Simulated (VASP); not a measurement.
# Born-charge calculation of SiC (part 1 of 2)

System: SiC (4 atoms in the cell).
Method: Kohn-Sham DFT of a periodic cell, PBE, VASP PAW PBE potentials, recommended, no spin polarisation (VASP 6.6.1).

The structure derives from an entry of the Crystallography Open Database.

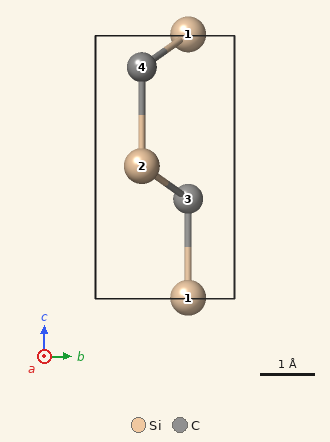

*The structure (ball-and-stick view of the cell of the calculation, along the a axis; atoms are numbered from 1 in the order of the input). An atom can appear more than once, as a periodic image.*

**INCAR**
```
SYSTEM = SiC
PREC = Accurate
ENCUT = 250
EDIFF = 1E-8
ISMEAR = 0
SIGMA = 0.02
LREAL = .FALSE.
LASPH = .TRUE.
NELM = 60
ALGO = Normal
ISIF = 2
LWAVE = .FALSE.
LCHARG = .FALSE.
GGA = PE
LEPSILON = .TRUE.
IBRION = 8
NSW = 1
KPAR = 4
```

**KPOINTS**
```
Automatic mesh
0
G
  12 12 6
  0 0 0
```

**POSCAR**
```
SiC                                     
1.0
    3.0212264935      0.0000000000      0.0000000000
   -1.5106132467      2.6164588920     -0.0000000000
    0.0000000000      0.0000000000      4.9574479376
  Si              C             
     2     2
Direct
     0.3333333300000021    0.6666666699999979    0.0046966385994844
     0.6666666699999979    0.3333333300000021    0.5046966385994845
     0.3333333300000021    0.6666666699999979    0.3803033614005136
     0.6666666699999979    0.3333333300000021    0.8803033614005135
```

Run as:
```bash
cat potpaw_PBE.64/Si/POTCAR potpaw_PBE.64/C/POTCAR > POTCAR
mpirun -np 4 vasp_std > vasp.out
```

**OSZICAR**
```
N       E                     dE             d eps       ncg     rms          rms(c)
DAV:   1     0.119055876808E+02    0.11906E+02   -0.48519E+03  1892   0.661E+02
DAV:   2    -0.317762999256E+02   -0.43682E+02   -0.40481E+02  2564   0.145E+02
DAV:   3    -0.333145964203E+02   -0.15383E+01   -0.15336E+01  2380   0.270E+01
DAV:   4    -0.333271960565E+02   -0.12600E-01   -0.12595E-01  2212   0.272E+00
DAV:   5    -0.333273839467E+02   -0.18789E-03   -0.18786E-03  2380   0.305E-01    0.135E+01
DAV:   6    -0.301708748417E+02    0.31565E+01   -0.77332E+00  2208   0.176E+01    0.639E+00
DAV:   7    -0.299862542774E+02    0.18462E+00   -0.10303E+00  2284   0.649E+00    0.236E+00
DAV:   8    -0.299682642631E+02    0.17990E-01   -0.53543E-02  2148   0.159E+00    0.474E-01
DAV:   9    -0.299675853738E+02    0.67889E-03   -0.53589E-03  2244   0.556E-01    0.126E-01
DAV:  10    -0.299677765509E+02   -0.19118E-03   -0.37627E-04  2096   0.146E-01    0.429E-02
[... 139 further cycles ...]
RMM:   4    -0.130204213599E+00   -0.84775E-03   -0.51618E-04  4000   0.137E-01    0.406E-02
RMM:   5    -0.130544766217E+00   -0.34055E-03   -0.39523E-05  4070   0.428E-02    0.848E-03
RMM:   6    -0.130617665570E+00   -0.72899E-04   -0.11012E-06  4255   0.101E-02    0.213E-03
RMM:   7    -0.130592501023E+00    0.25165E-04   -0.80650E-07  4016   0.543E-03    0.735E-04
RMM:   8    -0.130601424773E+00   -0.89237E-05   -0.25376E-07  4332   0.137E-03    0.215E-04
RMM:   9    -0.130603007277E+00   -0.15825E-05   -0.29313E-08  4395   0.497E-04    0.890E-05
RMM:  10    -0.130602683256E+00    0.32402E-06    0.14890E-07  4220   0.214E-04    0.267E-05
RMM:  11    -0.130602718980E+00   -0.35725E-07   -0.51749E-08  4471   0.684E-05    0.807E-06
RMM:  12    -0.130602651720E+00    0.67260E-07    0.11889E-07  4305   0.225E-05    0.343E-06
RMM:  13    -0.130602661515E+00   -0.97954E-08    0.12534E-08  4132   0.684E-06    0.173E-06
 Linear response finished
```

**Parts of OUTCAR**
```
SYSTEM = SiC
   PREC = Accurate
   ENCUT = 250
   EDIFF = 1E-8
   ISMEAR = 0
   LREAL = .FALSE.
   LASPH = .TRUE.
   NELM = 60
   ISIF = 2
   GGA = PE
   LEPSILON = .TRUE.
   IBRION = 8
   NSW = 1

 ion  position               nearest neighbor table
   1  0.333  0.667  0.005-   4 1.85   4 1.85   4 1.85   3 1.86   2 3.03   2 3.03   2 3.03   2 3.03
                             2 3.03   2 3.03
   2  0.667  0.333  0.505-   3 1.85   3 1.85   3 1.85   4 1.86   1 3.03   1 3.03   1 3.03   1 3.03
                             1 3.03   1 3.03
   3  0.333  0.667  0.380-   2 1.85   2 1.85   2 1.85   1 1.86
   4  0.667  0.333  0.880-   1 1.85   1 1.85   1 1.85   2 1.86

  LATTYP: Found a hexagonal cell.
 ALAT       =     3.0212264935
 C/A-ratio  =     1.6408726550

  Lattice vectors:

 A1 = (   3.0212264935,   0.0000000000,   0.0000000000)
 A2 = (  -1.5106132467,   2.6164588920,   0.0000000000)
 A3 = (   0.0000000000,   0.0000000000,   4.9574479376)

Analysis of symmetry for initial positions (statically):
=====================================================================
 Subroutine PRICEL returns:
 Original cell was already a primitive cell.

 Routine SETGRP: Setting up the symmetry group for a
 hexagonal supercell.

 Subroutine GETGRP returns: Found 12 space group operations
 (whereof  6 operations were pure point group operations)
 out of a pool of 24 trial point group operations.

The static configuration has the point symmetry C_3v.
 The point group associated with its full space group is C_6v.

Analysis of symmetry for dynamics (positions and initial velocities):
=====================================================================
 Subroutine PRICEL returns:
 Original cell was already a primitive cell.

 Routine SETGRP: Setting up the symmetry group for a
 hexagonal supercell.

 Subroutine GETGRP returns: Found 12 space group operations
 (whereof  6 operations were pure point group operations)
 out of a pool of 24 trial point group operations.

The dynamic configuration has the point symmetry C_3v.
 The point group associated with its full space group is C_6v.

 Subroutine INISYM returns: Found 12 space group operations
 (whereof  6 operations are pure point group operations),
 and found     1 'primitive' translations

----------------------------------------------------------------------------------------

                                     Primitive cell

  volume of cell :      39.1882

  direct lattice vectors                    reciprocal lattice vectors
     3.021226493  0.000000000  0.000000000     0.330991404  0.191097977  0.000000000
    -1.510613247  2.616458892  0.000000000     0.000000000  0.382195953  0.000000000
     0.000000000  0.000000000  4.957447938     0.000000000  0.000000000  0.201716692

  length of vectors
     3.021226493  3.021226492  4.957447938     0.382195953  0.382195953  0.201716692

  position of ions in fractional coordinates (direct lattice)
     0.333333330  0.666666670  0.004696639
     0.666666670  0.333333330  0.504696639
     0.333333330  0.666666670  0.380303361
     0.666666670  0.333333330  0.880303361

  ion indices of the primitive-cell ions
   primitive index   ion index
                 1           1
                 2           2
                 3           3
                 4           4

----------------------------------------------------------------------------------------

 KPOINTS: Automatic mesh

Automatic generation of k-mesh.
 Grid dimensions read from file:
 generate k-points for:   12   12    6

 Generating k-lattice:

  Cartesian coordinates                     Fractional coordinates (reciprocal lattice)
     0.027582617  0.015924831  0.000000000     0.083333333 -0.000000000  0.000000000
     0.000000000  0.031849663  0.000000000     0.000000000  0.083333333  0.000000000
     0.000000000  0.000000000  0.033619449     0.000000000  0.000000000  0.166666667

  Length of vectors
     0.031849663  0.031849663  0.033619449

  Shift w.r.t. Gamma in fractional coordinates (k-lattice)
     0.000000000  0.000000000  0.000000000

 Subroutine IBZKPT returns following result:
 ===========================================

 Found     76 irreducible k-points:

 Following reciprocal coordinates:
            Coordinates               Weight
  0.000000  0.000000  0.000000      1.000000
  0.083333 -0.000000  0.000000      6.000000
  0.166667 -0.000000  0.000000      6.000000
  0.250000 -0.000000  0.000000      6.000000
  0.333333  0.000000  0.000000      6.000000
  0.416667  0.000000  0.000000      6.000000
  0.500000 -0.000000  0.000000      3.000000
  0.083333  0.083333  0.000000      6.000000
  0.166667  0.083333  0.000000     12.000000
  0.250000  0.083333  0.000000     12.000000
  0.333333  0.083333  0.000000     12.000000
  0.416667  0.083333  0.000000     12.000000
  0.166667  0.166667  0.000000      6.000000
  0.250000  0.166667  0.000000     12.000000
  0.333333  0.166667  0.000000     12.000000
  0.416667  0.166667  0.000000      6.000000
  0.250000  0.250000  0.000000      6.000000
  0.333333  0.250000  0.000000     12.000000
  0.333333  0.333333  0.000000      2.000000
  0.000000  0.000000  0.166667      2.000000
  0.083333 -0.000000  0.166667     12.000000
  0.166667 -0.000000  0.166667     12.000000
  0.250000 -0.000000  0.166667     12.000000
  0.333333  0.000000  0.166667     12.000000
 [... further k-points ...]
   k-points           NKPTS =     76   k-points in BZ     NKDIM =     76   number of bands    NBANDS=     12
   number of dos      NEDOS =    301   number of ions     NIONS =      4
   total plane-waves  NPLWV =   7168
   dimension x,y,z NGX =    16 NGY =   16 NGZ =   28
   dimension x,y,z NGXF=    32 NGYF=   32 NGZF=   56
   ions per type =               2   2
   NGX,Y,Z   is equivalent  to a cutoff of   8.80,  8.80,  9.39 a.u.
   NGXF,Y,Z  is equivalent  to a cutoff of  17.61, 17.61, 18.78 a.u.
 SYSTEM =  SiC
   PREC   = accura    normal or accurate (medium, high low for compatibility)
   ISTART =      0    job   : 0-new  1-cont  2-samecut
   ICHARG =      2    charge: 1-file 2-atom 10-const
   ISPIN  =      1    spin polarized calculation?
   LNONCOLLINEAR =      F non collinear calculations
   LSORBIT =      F    spin-orbit coupling
   LASPH  =      T    aspherical Exc in radial PAW
   ENCUT  =  250.0 eV  18.37 Ry    4.29 a.u.   3.90  3.90  6.39*2*pi/ulx,y,z
   NELM   =     60;   NELMIN=  2; NELMDL= -5     # of ELM steps
   EDIFF  = 0.1E-07   stopping-criterion for ELM
   LREAL  =      F    real-space projection
   EDIFFG = 0.1E-06   stopping-criterion for IOM
   NSW    =      1    number of steps for IOM
   IBRION =      8    ionic relax: 0-MD 1-quasi-New 2-CG
   NFREE  =      0    steps in history (QN), initial steepest desc. (CG)
   ISIF   =      2    stress and relaxation
   ISYM   =      2    0-nonsym 1-usesym 2-fastsym
   POTIM  = 0.5000    time-step for ionic-motion
   TEBEG  =    0.0;   TEEND  =   0.0 temperature during run
   PSTRESS=    0.0 pullay stress
   NELECT =      16.0000    total number of electrons
   NUPDOWN=      -1.0000    fix difference up-down
   EMIN   =  10.00;   EMAX   =-10.00  energy-range for DOS
   EFERMI =   0.00;   METHOD = LEGACY
   ISMEAR =     0;   SIGMA  =   0.02  broadening in eV -4-tet -1-fermi 0-gaus
   EFERMI_NEDOS =   21; number of points for ismear=-14 and -15
   IALGO  =     38    algorithm
   IMIX   =      4    mixing-type and parameters
     AMIX     =   0.40;   BMIX     =  1.00
     AMIX_MAG =   1.60;   BMIX_MAG =  1.00
  volume/ion in A,a.u.               =       9.80        66.11
  Fermi-wavevector in a.u.,A,eV,Ry     =   1.214497  2.295066 20.068627  1.475002
  Thomas-Fermi vector in A             =   2.349915
   LORBIT       =      0    0 simple, 1 ext, 2 COOP (PROOUT), +10 PAW based schemes
   GGA     = PE    functional components
   LHFCALC =     F    Hartree Fock is set to
   AEXX    =    0.0000 exact exchange contribution
   IVDW    =     0    specifies the selected vdW correction
   LEPSILON=     T    determine dielectric tensor
   LRPA    =     F    only Hartree local field effects (RPA)
 non-spin polarized calculation
 Gauss-broadening in eV      SIGMA  =   0.02
  energy-cutoff  :      250.00
  volume of cell :       39.19
 maximum number of plane-waves:       364
 NGX is ok and might be reduce to    16
   NGX =  7   NGY =  7   NGZ = 13

--------------------------------------- Ionic step        1  -------------------------------------------

 number of electron      16.0000003 magnetization

 E-fermi :   9.1337     XC(G=0): -11.5926     alpha+bet :-17.3556

 val. band max:        8.9690309230   @ k =   0.0000   0.0000   0.0000
 cond. band min:      11.1030339184   @ k =   0.3333   0.3333   0.0000
 fundamental gap:      2.1340029954
 Fermi energy:         9.1337051075

 k-point     1 :       0.0000    0.0000    0.0000
  band No.  band energies     occupation
      1      -7.1809      2.00000
      2      -3.4418      2.00000
      3      -0.1235      2.00000
      4       7.6449      2.00000
      5       7.6449      2.00000
      6       8.8153      2.00000
      7       8.9690      2.00000
      8       8.9690      2.00000
      9      14.1126      0.00000
     10      15.5741      0.00000
     11      15.9123      0.00000
     12      15.9123      0.00000

 k-point     2 :       0.0833   -0.0000    0.0000
  band No.  band energies     occupation
      1      -7.0557      2.00000
      2      -3.3365      2.00000
      3      -0.0167      2.00000
      4       6.8882      2.00000
      5       7.3858      2.00000
      6       8.4820      2.00000
      7       8.7287      2.00000
      8       8.9030      2.00000
      9      14.5168      0.00000
     10      15.4538      0.00000
     11      16.0520      0.00000
     12      16.1800      0.00000

 k-point     3 :       0.1667   -0.0000    0.0000
  band No.  band energies     occupation
      1      -6.6824      2.00000
      2      -3.0277      2.00000
      3       0.3303      2.00000
      4       5.3205      2.00000
      5       6.8531      2.00000
      6       7.3290      2.00000
      7       8.4476      2.00000
      8       8.6732      2.00000
      9      14.0479      0.00000
     10      16.0828      0.00000
     11      16.3438      0.00000
     12      16.7060      0.00000

 k-point     4 :       0.2500   -0.0000    0.0000
  band No.  band energies     occupation
      1      -6.0723      2.00000
      2      -2.5543      2.00000
      3       0.8666      2.00000
      4       3.6152      2.00000
      5       5.9051      2.00000
      6       6.3079      2.00000
      7       7.9042      2.00000
      8       8.3574      2.00000
      9      13.1528      0.00000
     10      14.9095      0.00000
     11      16.7085      0.00000
     12      16.9088      0.00000

 k-point     5 :       0.3333    0.0000    0.0000
  band No.  band energies     occupation
      1      -5.2562      2.00000
      2      -2.0465      2.00000
      3       1.3091      2.00000
      4       2.3921      2.00000
      5       4.4404      2.00000
      6       5.8582      2.00000
      7       7.0411      2.00000
      8       8.0370      2.00000
      9      12.4184      0.00000
     10      13.9317      0.00000
     11      16.5776      0.00000
     12      16.6412      0.00000

 [... the levels of 18 k-points are left out ...]

 k-point    24 :       0.3333    0.0000    0.1667
  band No.  band energies     occupation
      1      -5.1223      2.00000
      2      -2.4578      2.00000
      3       1.3861      2.00000
      4       3.0338      2.00000
      5       4.0106      2.00000
      6       5.9743      2.00000
      7       7.2778      2.00000
      8       7.8380      2.00000
      9      12.4404      0.00000
     10      13.5190      0.00000
     11      16.1176      0.00000
     12      17.0631      0.00000

 [... further k-points ...]

  FORCE on cell =-STRESS in cart. coord.  units (eV):
  Direction    XX          YY          ZZ          XY          YZ          ZX
  --------------------------------------------------------------------------------------
  -------------------------------------------------------------------------------------
  Total       -0.0313909     -0.0313909     -0.0357661     -0.0000000      0.0000000      0.0000000
  in kB       -1.2833896     -1.2833896     -1.4622669     -0.0000000      0.0000000      0.0000000
  external PRESSURE =      -1.3430154 kB  Pullay stress =       0.0000000 kB

 VOLUME and BASIS-vectors are now :
 -----------------------------------------------------------------------------
  energy-cutoff  :      250.00
  volume of cell :       39.19
      direct lattice vectors                 reciprocal lattice vectors
     3.021226493  0.000000000  0.000000000     0.330991404  0.191097977  0.000000000
    -1.510613247  2.616458892  0.000000000     0.000000000  0.382195953  0.000000000
     0.000000000  0.000000000  4.957447938     0.000000000  0.000000000  0.201716692

 POSITION                                       TOTAL-FORCE (eV/Angst)
```

Timing: the VASP run behind this (4 atoms in its input) took 90 s on 4 MPI ranks of AMD EPYC 7R13 (Zen 3). The host was shared, so the time is rough.
